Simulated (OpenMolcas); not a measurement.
**Run report: Yb³⁺, multiconfigurational calculation**

Yb³⁺, among 2 point charges of −1 e at 2.45 Å, linear (D∞h), whose field is part of the energies. Computed at this level: state-averaged SS-CASPT2, IPEA shift 0.25, imaginary shift 0.1 hartree, closed shells 5s 5p correlated, active space 13 electrons in the shell 4f, basis ANO-RCC-VTZP, DKH2 scalar Hamiltonian, spin-orbit coupling by RASSI with atomic mean-field integrals (OpenMolcas).

Log (extracts):
```
--- CASPT2 ---
Orbital specifications:
      -----------------------

      Symmetry species                           1   2
                                                ag  au
      Frozen orbitals                           14   9
      Inactive orbitals                          1   3
      Active orbitals                            0   7
      Secondary orbitals                        36  34
      Deleted orbitals                           0   0
      Number of basis functions                 51  53
Type of calculation                        SS-CASPT2
      Fock operator                              state-specific
      IPEA shift                                 0.25
      Real shift                                 0.00
      Imaginary shift                            0.10
      The input orbitals will be transformed to quasi-canonical
Reference energy:      -14046.3717319524
      E2 (Non-variational):      -1.0112982505
      Shift correction:          -0.0002409606
      E2 (Variational):          -1.0115392111
      Total energy:          -14047.3832711635
      Residual norm:              0.0000000600
      Reference weight:           0.88491
      Contributions to the CASPT2 correlation energy
      Active & Virtual Only:         -0.5267366197
      One Inactive Excited:          -0.3196852607
      Two Inactive Excited:          -0.1648763701
Reference energy:      -14046.3707001287
      E2 (Non-variational):      -1.0112932790
      Shift correction:          -0.0002414064
      E2 (Variational):          -1.0115346855
      Total energy:          -14047.3822348142
      Residual norm:              0.0000009071
      Reference weight:           0.88486
      Contributions to the CASPT2 correlation energy
      Active & Virtual Only:         -0.5267162490
      One Inactive Excited:          -0.3196885679
      Two Inactive Excited:          -0.1648884622
::    CASPT2 Root  1     Total energy: -14047.38327116
::    CASPT2 Root  2     Total energy: -14047.38223481
::    CASPT2 Root  3     Total energy: -14047.38223481
::    CASPT2 Root  4     Total energy: -14047.37902741
::    CASPT2 Root  5     Total energy: -14047.37902764
::    CASPT2 Root  6     Total energy: -14047.37558700
::    CASPT2 Root  7     Total energy: -14047.37558700
```

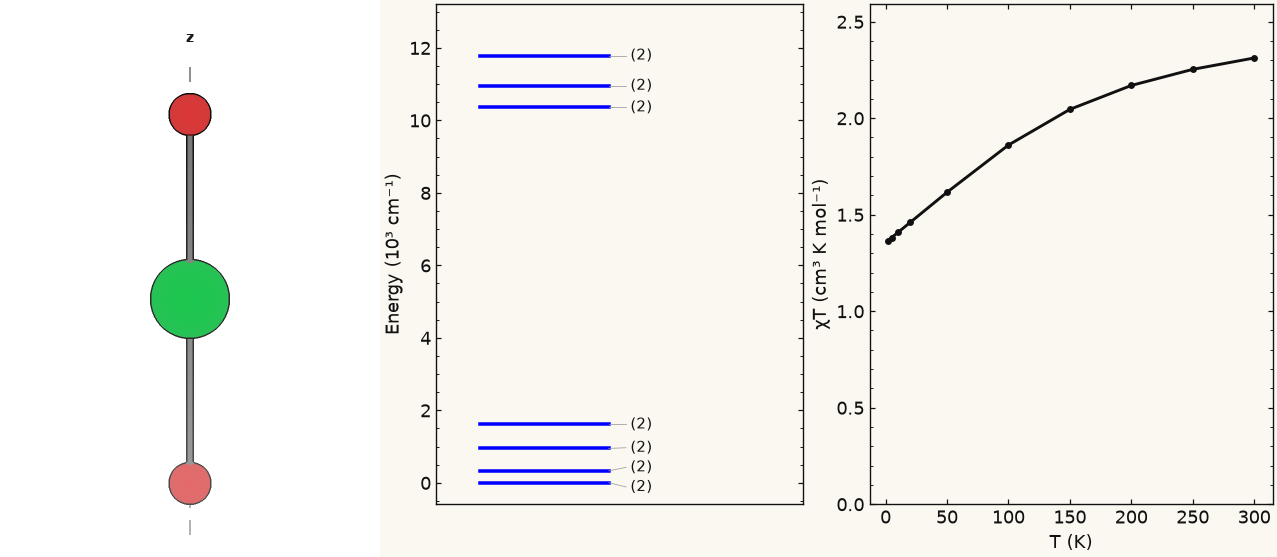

*Yb³⁺ (4f¹³) among 2 point charges of −1 e at 2.45 Å, arranged as: linear (D∞h), with its levels and susceptibility. Labels give the representation in O, Td, D4 or D3 as the site allows (double group for half-integer spin) where it could be assigned and, in brackets, the degeneracy; spin-free states, where drawn, share the zero of the spin-orbit levels. Powder susceptibility by Van Vleck's formula.*

The ground level is a Kramers doublet, 100 % from states of spin multiplicity 2, effective J = 3.50, with |mJ| = 1/2 the largest share (100 %). Its principal g values are 1.16, 4.58 and 4.58, easy-plane. The next level lies at 328 cm⁻¹. The lowest J multiplet spreads over 1,610 cm⁻¹. χT is 1.37 cm³ K mol⁻¹ at 2 K and 2.31 at 300 K, an effective moment of 4.30 μB.

The input:
```
&GATEWAY
Coord
1

Yb 0.0 0.0 0.0
Basis=ANO-RCC-VTZP
Group=XYZ
NoMove
AngMom=0.0 0.0 0.0
AMFI
XField
1 Angstrom 0
0.000000 0.000000 2.450000 -1.000000
&SEWARD
&RASSCF
FileOrb=start.orb
Symmetry=2
Spin=2
nActEl=13 0 0
Inactive=15 12
Ras2=0 7
CIRoot=7 7 1
SDav=7
CIMx=300
Iter=120 100
PrWF=0.3
OrbListing=Nothing
MaxOrb=0
>>> COPY $Project.JobIph JOB001
&RASSI
NrOfJobIphs=1 7
1 2 3 4 5 6 7
IphNames
JOB001
EJob
SpinOrbit
DIPRint=1.0
SOCoupling=1000.0
Subsets=2
Property=9
'ANGMOM' 1 'ANGMOM' 2 'ANGMOM' 3 'MLTPL  1' 1 'MLTPL  1' 2 'MLTPL  1' 3
'AMFI' 1 'AMFI' 2 'AMFI' 3
SOProperty=3
'ANGMOM' 1 'ANGMOM' 2 'ANGMOM' 3
>>> COPY JOB001 $Project.JobIph
&CASPT2
Multistate=7 1 2 3 4 5 6 7
NoMult
Frozen=14 9
IPEA=0.25
Imaginary=0.1
MaxIter=60
WThr=0.0 0.3 0.05
PrWF=0.5
NoMix
```

The file start.orb holds starting orbitals from an earlier step. A driver script formed the levels outside the program, from RASSI's spin-orbit matrix and the CASPT2 energies (for multi-state variants, the effective Hamiltonian), averaged over the components of each term or state. The log and the time are those of the CASPT2 step.

Results in brief:

- outcome: converged
- energy of the lowest spin-free term: −14047.38327 hartree
- energy of the lowest spin-orbit level: −14047.40299 hartree
- CASPT2 correlation energy: −1.0115 hartree
- largest spread among components of a term: 0.1 cm⁻¹
- lowest reference weight: 0.885
- hardware: 1 CPU thread, shared host
- wall time: 4.9 s

Notes:

Caveats: point charges have no covalency.
